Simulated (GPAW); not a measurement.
# O K-edge XANES of Hg2MoO4 (C2/c), part 3 of 3

What does one-electron theory with a core hole give for the O K edge of Hg2MoO4 (C2/c)?

GPAW 26.7.0; X-ray absorption from dipole matrix elements to empty bands, plane-wave PAW LDA.

So far. Step 5 (Spectrum with FCH, O atom 8): Main maxima below 24 eV (height): 1.3 eV (1.95), 3.7 eV (1.33), 4.9 eV (1.65), 12.4 eV (1.23) and 19.8 eV (0.88).  Step 5 (Spectrum with FCH, O atom 8): The hole costs E(hole) − E(ground) = 528.92 eV, and the lowest empty level of the hole cell on the spectrum's mesh lies at 5.01 eV, which puts the zero at 533.93 eV. With the free-atom term of -8.83 eV for this edge, the photon energy is 525.10 eV.

## 6. Spectrum with HCH, O atom 7

The holes are 4.9 Å apart. The data set carries half a charge, which charge=0 leaves uncompensated but for the background. Half a hole is Slater's transition state, a compromise that weakens the attraction. After the field has converged, empty bands are computed with the density fixed and the dipole matrix elements are summed.

Changed against the first core-hole run: core hole from full to half.

The input, xas.py:

```python
import numpy as np
from ase import Atoms
from ase.parallel import parprint, paropen
from gpaw import GPAW, PW, FermiDirac, Mixer, MixerDif, setup_paths
from gpaw.test import gen
setup_paths.insert(0, '.')
gen('O', name='hch1s', xcname='LDA', corehole=(1, 0, 0.5), write_xml=True)
from gpaw.mpi import world
world.barrier()

atoms = Atoms('Hg4Mo2O8',
    cell=[[-2.08348748, 0, 4.46607837],
     [4.39588908, -5.87292667, 0],
     [4.39588908, 5.87292667, 0]],
    scaled_positions=[[0.51941088, 0.2488722, 0.46673166],
     [0.98058912, 0.53326834, 0.7511278],
     [0.48058912, 0.7511278, 0.53326834],
     [0.01941088, 0.46673166, 0.2488722],
     [0.25, 0.10068584, 0.89931416],
     [0.75, 0.89931416, 0.10068584],
     [0.30234592, 0.0523313, 0.66700393],
     [0.64316242, 0.18285965, 0.08617362],
     [0.14316242, 0.08617362, 0.18285965],
     [0.69765408, 0.9476687, 0.33299607],
     [0.85683758, 0.91382638, 0.81714035],
     [0.35683758, 0.81714035, 0.91382638],
     [0.80234592, 0.66700393, 0.0523313],
     [0.19765408, 0.33299607, 0.9476687]],
    pbc=True)
atoms.calc = calc = GPAW(legacy_gpaw=True, mode=PW(500, force_complex_dtype=True), xc='LDA', setups={6: 'hch1s'},
    kpts={'size': (3, 2, 2), 'gamma': True}, occupations=FermiDirac(0.02),
    charge=0, mixer=Mixer(0.1, 5, 50), maxiter=150,
    convergence={'density': 0.0001, 'eigenstates': 1e-6}, txt='scf.txt')
energy = atoms.get_potential_energy() + calc.get_reference_energy()
ef = calc.get_fermi_level()
out = dict(energy=energy, fermi=ef, forces=atoms.get_forces().tolist())
parprint(f'all-electron energy {energy:.4f} eV, Fermi level {ef:.4f} eV')
ev = np.array([[calc.get_eigenvalues(k, s) for k in range(len(calc.get_ibz_k_points()))] for s in range(calc.get_number_of_spins())])
out['homo'], out['lumo'], out['counts'] = ev[ev < ef].max(), ev[ev > ef].min(), sorted(set((ev < ef).sum((0, 2)).tolist()))
out['filled'] = (ev[:, 0] < ef).sum(1).tolist()

from ase.units import Ha
from gpaw.xas import dipole_matrix_elements
nb = int(calc.get_number_of_electrons() / 2) + 150
top, nb = nb, nb + 8 + nb // 12
nscf = calc.fixed_density(kpts={'size': (4, 3, 3), 'gamma': True}, nbands=nb,
    convergence={'bands': top, 'eigenstates': 5e-3}, maxiter=60, txt='nscf.txt')
cell = atoms.cell.array
ops = [cell.T @ U.T @ np.linalg.inv(cell.T) for U in nscf.wfs.kd.symmetry.op_scc]
filled = [74]  # bands filled in the ground state, by spin
E = np.arange(-6, 34, 0.1)
fwhm = np.interp(E, [4, 25], [0.9, 3.5])
Y, X, zero, highest = 0, 0, 1e9, 1e9
for spin in range(nscf.get_number_of_spins()):
    wfs = nscf.wfs
    mine = wfs.bd.get_slice()  # this rank's bands
    A = dipole_matrix_elements(wfs.setups[6])
    eps = np.zeros((wfs.kd.nibzkpts, nb))
    d = np.zeros((3, A.shape[1], wfs.kd.nibzkpts, nb), complex)
    for kpt in wfs.kpt_u:
        if kpt.s == spin and 6 in kpt.P_ani:
            eps[kpt.k, mine] = kpt.eps_n * Ha
            d[:, :, kpt.k, mine] = (kpt.weight * wfs.nspins / 2) ** 0.5 * np.inner(A, kpt.P_ani[6])
    world.sum(eps)
    world.sum(d)
    T = np.einsum('amkn,bmkn->abkn', d, d.conj()).real
    T = sum(np.einsum('ai,ijkn,bj->abkn', R, T, R) for R in ops) / len(ops)
    empty = np.ones_like(eps, bool) & (np.arange(nb) >= filled[spin])
    zero, highest = min(zero, eps[empty].min()), min(highest, eps[:, top - 1].min())
    lines = [(eps, T, empty)] if spin == 0 else lines + [(eps, T, empty)]
for eps, T, empty in lines:
    f = np.einsum('aakn->akn', T).reshape(3, -1)
    x = eps.ravel() - zero
    w = np.interp(x, E, fwhm) / 2.35482
    g = np.exp(-0.5 * ((E[:, None] - x) / w) ** 2) / (w * (2 * np.pi) ** 0.5)
    Y = Y + (f * empty.ravel()) @ g.T
    X = X + (f * ~empty.ravel()) @ g.T
out.update(E=E.round(2).tolist(), xas=Y.tolist(), xes=X.tolist(), zero=zero, valid=highest - zero, nk=len(eps), nb=nb)
for i in range(0, len(E), 10):
    parprint(f'{E[i]:7.2f}', *(f'{v:10.3e}' for v in Y[:, i]))
import json
with paropen('out.json', 'w') as f:
    json.dump(out, f)
```

On the command line:

```
> OMP_NUM_THREADS=1 mpirun -n 4 gpaw python xas.py
```

Numbers of over 12 decimals in the logs are rounded to 6 here.

Log:

```text
Input parameters:
  convergence: {density: 0.0001,
                eigenstates: 1e-06}
  kpts: {gamma: True,
         size: (3, 2, 2)}
  maxiter: 150
  mixer: {backend: pulay,
          beta: 0.1,
          method: separate,
          nmaxold: 5,
          weight: 50}
  mode: {ecut: 500.0,
         force_complex_dtype: True,
         name: pw}
  occupations: {fixmagmom: False,
                name: fermi-dirac,
[...]
*p    :     0.332066
*d    :     0.000000
--------------------------------

Diagonalizing with gridspacing h=0.050

state   all-electron     PAW
-------------------------------
2s:      -1.207218    -1.208471
2p:      -0.667934    -0.672941
*d:                    0.000894
*f:                    0.033554
-------------------------------
all-electron energy -2367560.2538 eV, Fermi level 4.4263 eV
[...]
32.00  5.819e-05  5.320e-05  7.160e-05
  33.00  5.670e-05  5.420e-05  7.200e-05
[key lines of the parts left out:]
Converged after 17 iterations.
Dipole moment: (0.005500, 0.258003, -0.092558) |e|*Ang
Free energy:   -102.770014
Fermi level: 4.42628
```

Wall time 2.2 min (4 MPI ranks of Intel Xeon Platinum 8488C (Sapphire Rapids), shared host); peak memory 0.58 GiB.

```csv
E (eV),first run,this run
-2.0,0.00,0.00
-1.0,0.01,0.00
0.0,1.87,0.96
1.0,1.85,3.08
2.0,0.71,1.02
3.0,1.15,0.84
4.0,2.17,1.83
5.0,1.01,1.41
6.0,0.89,1.11
7.0,0.83,0.85
8.0,0.73,0.69
9.0,0.84,0.80
10.0,0.99,0.92
11.0,0.85,0.79
12.0,0.81,0.76
13.0,0.76,0.71
14.0,0.72,0.69
15.0,0.73,0.68
16.0,0.69,0.61
17.0,0.66,0.57
18.0,0.75,0.64
19.0,0.91,0.77
20.0,1.04,0.89
21.0,1.09,0.95
22.0,1.04,0.92
23.0,0.94,0.84
24.0,0.82,0.73
25.0,0.75,0.66
26.0,0.74,0.64
27.0,0.77,0.66
28.0,0.81,0.69
29.0,0.85,0.72
30.0,0.90,0.76
31.0,0.94,0.80
32.0,0.96,0.82
```

Against the first run the r.m.s. difference is 29 %. A shift of +0.4 eV leaves 14 %. The highest intensity below 16 eV goes from 0.5 eV (3.18) to 0.8 eV (3.29).

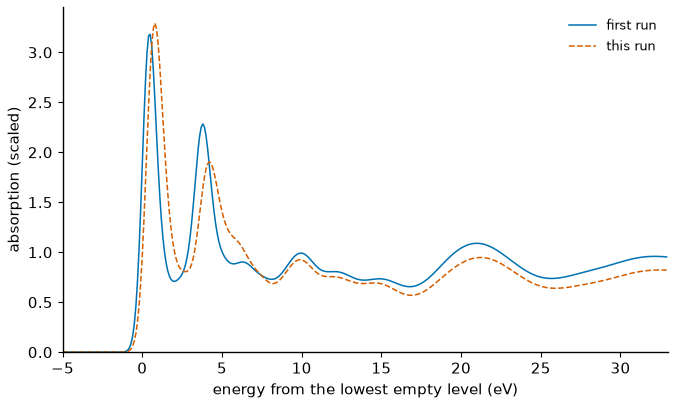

The effect of the change (core hole from full to half).

## 7. Site by site

```csv
atom,surroundings,onset shift (eV),energy of the highest intensity below 16 eV
7,"1 Mo at 1.74 Å (terminal, site symmetry 1)",+0.00,0.5
8,"1 Mo at 1.90 Å, 1 Hg at 2.17 Å and 1 Mo at 2.29 Å (distorted trigonal planar, site symmetry 1)",+0.05,1.3
```

On one energy scale, from the first site's zero:

```csv
E (eV),atom 7,atom 8
-2.0,0.00,0.00
-1.0,0.01,0.00
0.0,1.87,0.36
1.0,1.85,1.76
2.0,0.71,1.43
3.0,1.15,0.86
4.0,2.17,1.31
5.0,1.01,1.64
6.0,0.89,1.05
7.0,0.83,0.74
8.0,0.73,0.65
9.0,0.84,0.62
10.0,0.99,0.80
11.0,0.85,1.01
12.0,0.81,1.20
13.0,0.76,1.19
14.0,0.72,1.04
15.0,0.73,0.87
16.0,0.69,0.74
17.0,0.66,0.70
18.0,0.75,0.77
19.0,0.91,0.85
20.0,1.04,0.88
21.0,1.09,0.83
22.0,1.04,0.75
23.0,0.94,0.68
24.0,0.82,0.63
25.0,0.75,0.61
26.0,0.74,0.64
27.0,0.77,0.69
28.0,0.81,0.76
29.0,0.85,0.83
30.0,0.90,0.89
31.0,0.94,0.94
32.0,0.96,0.96
```

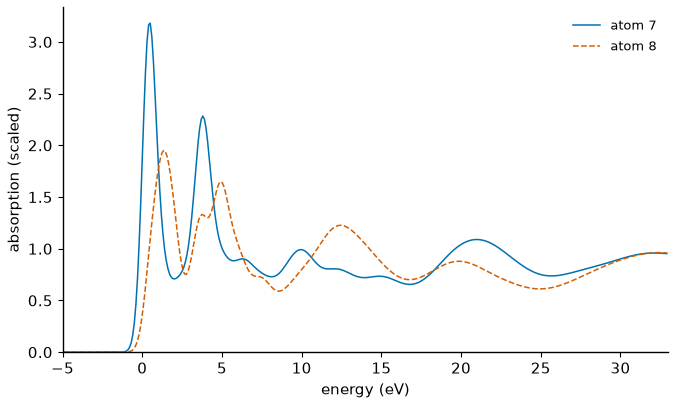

The sites' spectra.

## 8. What came out

```
absorber and edge                               : O K, atom 7 of the ground-state input (counted from 1)
surroundings                                    : 1 Mo at 1.74 Å (terminal, site symmetry 1)
highest intensity below 16 eV                   : 0.5 eV above the zero, height 3.18
photon energy of the zero, with the added terms : 525.1 eV (raw 533.9 eV; LDA puts this hole about 4 eV below PBE, itself good to a few eV)
```

The O K edge of atom 7, with 1 Mo at 1.74 Å (terminal, site symmetry 1), has its highest intensity of the first 16 eV at 0.5 eV above the zero, near 526 eV in photon energy (LDA puts this hole about 4 eV below PBE, itself good to a few eV), 3.2 times the mean level of the first 20 eV (Gaussian full width 0.9 eV up to 4 eV, rising linearly to 3.5 eV at 25 eV). The O K spectra of the 2 sites differ in shape by up to 31 % r.m.s. after the best shift, and their zeros spread over 0.05 eV. Changing the core hole from full to half alters the shape by 29 % r.m.s., so the choice matters here. At the O K edge of atom 7 polarisation matters most near 3.9 eV, where the curves differ by 3.8 on this scale. The holes are only 4.9 Å apart, so the shape is probably not converged with cell size; no larger cell was run here. The mesh is coarse (0.35 Å⁻¹ between points), so small maxima may be mesh ripples. Lifetime broadening is put in by hand, and intensities beyond about 20 eV depend on it and on the partial waves. The structure is a computed Materials Project entry and may be a hypothetical form.

[Banner, clock and machine lines of the logs are left out without a mark of their own.]

[Logs are printed without paths, hosts, clocks, repeated set-up lines and the standing remarks that a program may print on its own settings, such as how far it seeks lower states.]

[Hosts, paths, dates, database ids (printed as entryN), source tags and the programs' standing remarks are cut or masked in the printed files.]

[Lists of maxima count a maximum above −3 eV only where it reaches 4 % of the highest in the window and stands out from its surroundings by 2 % of it (1.5 % where it reaches 55 %); shoulders and weaker maxima are passed over, and of the rest the first, up to two pre-edge ones and the few strongest are named.]
